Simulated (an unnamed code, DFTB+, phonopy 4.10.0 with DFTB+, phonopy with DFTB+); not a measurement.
# InRh (Pm-3m): cheap methods against DFT phonons, part 3 of 3

Wanted: phonons of InRh (Pm-3m) from tight binding beside DFT, with their cost.

unnamed code; DFT LDA, scalar-relativistic, plane waves, PAW (first level; the others are named where they enter).

So far. Step 5 (Linear response in the unnamed code): The lowest mode on the 3×3×3 mesh, acoustic ones at Γ apart, lies at 79 cm⁻¹. Step 8 (Forces on displaced supercells, DFTB+ IPEA1-xTB): The largest force components lie between 0.19 and 0.24 eV/Å.

### 9. From forces to phonons, DFTB+ IPEA1-xTB (continued)

Level of this step: IPEA1-xTB tight binding, periodic (phonopy 4.10.0 with DFTB+).

The phonon density of states has structure finer than the step of the table below, so its rows give means over 20 cm⁻¹, whole bins alone (the curve runs from -10 to 345 cm⁻¹). Peaks (cm⁻¹: height): In 146.3: 0.0185, 202.1: 0.0199, 242.3: 0.0176, 293.7: 0.0346; Rh 146.3: 0.0222, 220.0: 0.0411, 293.7: 0.0246.

Phonopy on the run's constants, 17x17x17 mesh, Gaussian sigma 2.5 cm-1. Table of phonon density of states by wavenumber; means over each step; values in 1/cm⁻¹/cell:

| wavenumber (cm⁻¹) | In | Rh |
| --- | --- | --- |
| 0 | 1.6e-5 | 1.3e-5 |
| 20 | 3.5e-5 | 3.3e-5 |
| 40 | 2.2e-4 | 2.0e-4 |
| 60 | 5.5e-4 | 4.9e-4 |
| 80 | 8.3e-4 | 7.5e-4 |
| 100 | 0.00161 | 0.00150 |
| 120 | 0.00425 | 0.00473 |
| 140 | 0.0141 | 0.0172 |
| 160 | 0.0146 | 0.0188 |
| 180 | 0.0109 | 0.0139 |
| 200 | 0.0147 | 0.0135 |
| 220 | 0.00804 | 0.0234 |
| 240 | 0.0154 | 0.0106 |
| 260 | 0.0122 | 0.00935 |
| 280 | 0.0187 | 0.0135 |
| 300 | 0.0268 | 0.0177 |
| 320 | 0.00692 | 0.00439 |

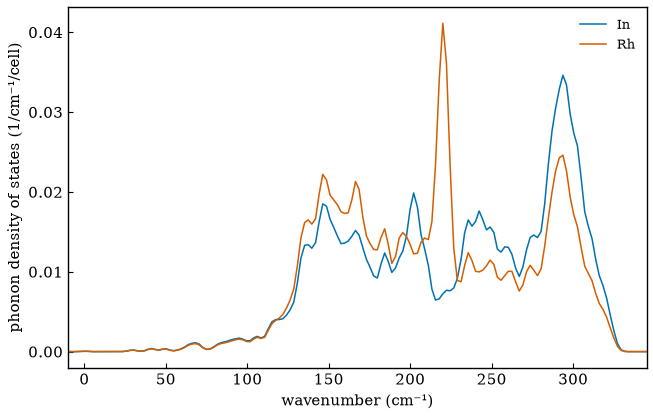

Phonon density of states, plotted against wavenumber.

Harmonic thermodynamic functions per atom, summed by phonopy over a mesh off the zone centre; melting is ignored. Thermodynamic functions:

| T (K) | F_vib (meV/atom) | S (J/mol-atom/K) | C_V (J/mol-atom/K) |
| --- | --- | --- | --- |
| 0 | 41.02 | 0 | 0 |
| 50 | 40.93 | 0.888 | 3.018 |
| 100 | 39.33 | 5.763 | 11.83 |
| 200 | 27.29 | 17.12 | 20.14 |
| 300 | 4.8 | 25.84 | 22.62 |
| 400 | -25.58 | 32.5 | 23.59 |
| 500 | -62.11 | 37.82 | 24.07 |
| 600 | -103.7 | 42.24 | 24.33 |
| 700 | -149.4 | 46 | 24.49 |
| 800 | -198.8 | 49.28 | 24.59 |
| 900 | -251.5 | 52.18 | 24.67 |
| 1000 | -306.9 | 54.78 | 24.72 |

The highest mode goes from 214 cm⁻¹ in the first level to 326 cm⁻¹ in the same cell, which was relaxed with LDA and not with IPEA1-xTB.

### 10. Side by side: unnamed-code LDA and DFTB+ IPEA1-xTB

Modes are matched by rank at each shared wavevector, so modes of unlike symmetry can be paired where their order differs.

Worked out from the results:

```yaml
root_mean_square_difference: 87.02 cm⁻¹
largest_difference: 114.1 cm⁻¹
root_mean_square_difference_on_the_path: 82.1 cm⁻¹
largest_difference_on_the_path: 113.8 cm⁻¹
```

The 12 of 21 modes that differ most. Frequencies side by side:

| q (reciprocal lattice) | mode | unnamed-code LDA (cm⁻¹) | DFTB+ IPEA1-xTB (cm⁻¹) |
| --- | --- | --- | --- |
| 0 0 0 | 4 | 183.3 | 297.4 |
| 0 0 0 | 5 | 183.3 | 297.4 |
| 0 0 0 | 6 | 183.3 | 297.4 |
| 0 0 0.3333 | 4 | 153.9 | 255.3 |
| 0 0 0.3333 | 5 | 153.9 | 255.3 |
| 0 0.3333 0.3333 | 4 | 139.3 | 233.8 |
| 0 0.3333 0.3333 | 5 | 190.4 | 294.4 |
| 0 0.3333 0.3333 | 6 | 208.3 | 309.2 |
| 0.3333 0.3333 0.3333 | 2 | 115.9 | 191.9 |
| 0.3333 0.3333 0.3333 | 4 | 179.7 | 271.8 |
| 0.3333 0.3333 0.3333 | 5 | 179.7 | 271.8 |
| 0.3333 0.3333 0.3333 | 6 | 190.8 | 295.4 |

Lines: unnamed-code LDA. The phonon branches at the labelled points (cm⁻¹):

| point | branch 1 | branch 2 | branch 3 | branch 4 | branch 5 | branch 6 |
| --- | --- | --- | --- | --- | --- | --- |
| Γ | 0 | 0 | 0 | 183 | 183 | 183 |
| X | 118 | 118 | 130 | 130 | 173 | 192 |
| M | 88 | 88 | 122 | 127 | 214 | 214 |
| Γ | 0 | 0 | 0 | 183 | 183 | 183 |
| R | 140 | 140 | 140 | 173 | 173 | 173 |
| X | 118 | 118 | 130 | 130 | 173 | 192 |
| R | 140 | 140 | 140 | 173 | 173 | 173 |
| M | 88 | 88 | 122 | 127 | 214 | 214 |

The same for DFTB+ IPEA1-xTB:

| point | branch 1 | branch 2 | branch 3 | branch 4 | branch 5 | branch 6 |
| --- | --- | --- | --- | --- | --- | --- |
| Γ | 0 | 0 | 0 | 297 | 297 | 297 |
| X | 203 | 203 | 218 | 218 | 227 | 272 |
| M | 119 | 119 | 202 | 218 | 326 | 326 |
| Γ | 0 | 0 | 0 | 297 | 297 | 297 |
| R | 226 | 226 | 226 | 258 | 258 | 258 |
| X | 203 | 203 | 218 | 218 | 227 | 272 |
| R | 226 | 226 | 226 | 258 | 258 | 258 |
| M | 119 | 119 | 202 | 218 | 326 | 326 |

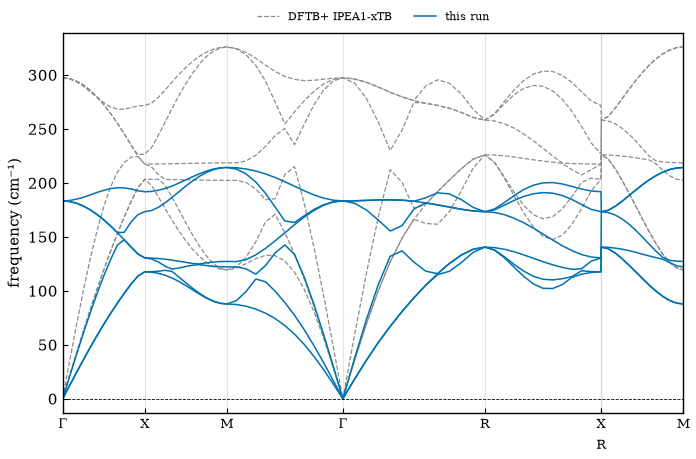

Phonon branches along the path; dashed: DFTB+ IPEA1-xTB.

Differences on the mesh leave out the acoustic modes at Γ and count each listed wavevector once.

The largest difference on the solved modes is 114.1 cm⁻¹, 53 % of the first level's highest frequency, between 183 and 297 cm⁻¹ as paired by rank.

### 11. All levels side by side

Results are set side by side.

No LO-TO term in any row. Ladder, by row:

| level | volume (Å³/atom) | highest (cm⁻¹) | mean of the real modes (cm⁻¹) | deepest imaginary point, path included (cm⁻¹; 0: none) | zero-point energy (eV/cell) | CPU time (s) |
| --- | --- | --- | --- | --- | --- | --- |
| unnamed-code LDA | 15.78 | 214.3 | 141.6 | 0 | 0.05268 | 133.8 |
| DFTB+ IPEA1-xTB | 15.78 | 326 | 220.6 | 0 | 0.08205 | – |

The highest mode spans 214.3 to 326.0 cm⁻¹ over the rows.

### 12. Summary of results

- space group after relaxation: Pm-3m
- volume per atom: 15.8 Å³
- highest optical zone-centre mode (no LO-TO term) (first level): 183.3 cm⁻¹
- lowest mode on the q mesh (acoustic ones at the zone centre apart) (first level): 79.3 cm⁻¹
- zero-point energy per atom (first level): 26.3 meV
- heat capacity at 300 K (first level): 23.9 J/(mol atoms K)
- highest frequency, unnamed-code LDA: 214.3 cm⁻¹
- highest frequency, DFTB+ IPEA1-xTB: 326 cm⁻¹

In the first level's cell, DFTB+ IPEA1-xTB misses unnamed-code LDA by 41 % of its highest frequency (root mean square). With unnamed-code LDA, InRh is stable on the wavevectors solved, and its spectrum reaches 214 cm⁻¹. Where modes are paired by rank, a crossing of modes can hide larger changes than these shares show. Run on this crystal but set aside and not shown: DFTB+ GFN2-xTB (far from the first level; it missed the first level by 681 % in the root mean square). No phonons were obtained from DFTB+ GFN1-xTB. Fitted and semiempirical models are trusted only near the systems that they were fitted to. These are harmonic frequencies at zero temperature: anharmonic shifts and linewidths and thermal expansion are left out. In a metal the frequencies hang on the k mesh and the smearing, most of all near Kohn anomalies.

Measured cost of this study's runs, whether or not they are used above (InRh), all on 2 threads of AMD EPYC 9R45 (Zen 5), shared host:

| program | run | level | atoms | k-mesh | cutoff | q-mesh | supercell | runs | wall time |
| --- | --- | --- | --- | --- | --- | --- | --- | --- | --- |
| unnamed code | SCF | LDA | 2 | 6×6×6 | 420 eV | – | – | 1 | 0.25 s |
| unnamed code | cell relaxation | LDA | 2 | 12×12×12 | 420 eV | – | – | 2 | 1.8 to 2.6 s each |
| unnamed code | DFPT phonons | LDA | 2 | 12×12×12 | 420 eV | 3×3×3 | – | 1 | 69 s |

[Host names and launcher messages were left out of these logs when they were recorded.]

[Logs are printed without paths, hosts, clocks, repeated set-up lines and the standing remarks that a program may print on its own settings, such as how far it seeks lower states.]

[Hosts, paths, dates, database ids (printed as entryN), source tags and the programs' standing remarks are cut or masked in the printed files.]
